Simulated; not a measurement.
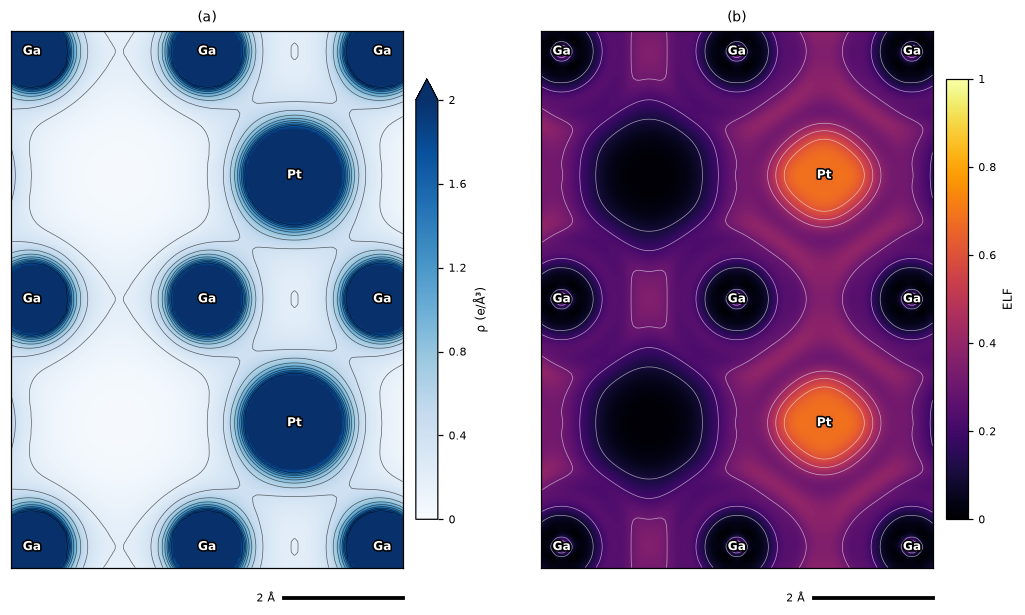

Figure 1: Ga2Pt. (a) valence charge density (pseudo); (b) ELF on the (101) plane of the conventional cell.

Space group Fm-3m; started from the Ga2Pt prototype; computed pressure about 6 GPa in this cell.

Computed with DFT PBE, scalar-relativistic, plane waves, PAW.

The density is the valence pseudo-density of a PAW calculation; it isn't the true density close to the nuclei.

Q: Read the bonding off the picture.

A: The section cuts through Ga and Pt sites.
Ga–Pt (2.56 Å): the density is about 0.45 e/Å³ at the midpoint; the ELF is about 0.40 at the midpoint.
Between the atoms the lowest density in this plane is 0.02 e/Å³.
The features right at Pt lie inside the PAW spheres, where the map follows smoothed inner orbitals and isn't to be read closely.

The PBE single point behind this (3 atoms in its input) needed 3.5 s of wall time on 4 threads of Arm Neoverse V1, with a peak memory of 0.43 GiB. The host was shared with other jobs. The program was a development build.
